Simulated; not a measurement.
# How Rb reflects light

Rb in the cubic space group Im3̄m, with a = 5.605 Å. The response was computed with r²SCAN, for independent particles, on a mesh of 10 × 10 × 10 k-points. The carriers enter as a Drude term with a damping of 0.05 eV, which is set by hand.

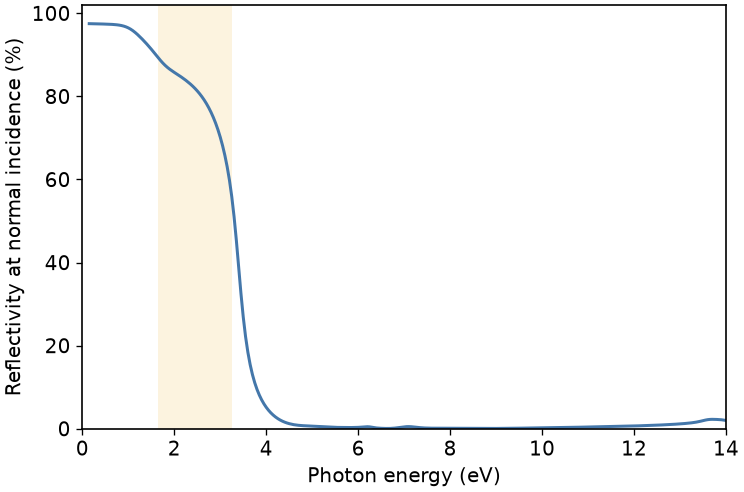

At 0.5 eV the metal reflects 97 % of the light. Within the visible range (shaded) the value runs between 55 and 89 %. Reflectivity falls under one half at 3.4 eV. The carriers alone would have a plasma energy of 3.9 eV; transitions between bands shape the curve as well.

Local fields are left out.

Cost of the run (SCF and optical response, r2SCAN, Rb, 1 atom, k-mesh 8×8×8, cutoff 500 eV, dense mesh 10×10×10): 9.3 s of wall time on 4 threads of Intel Xeon Platinum 8488C (Sapphire Rapids), shared host.
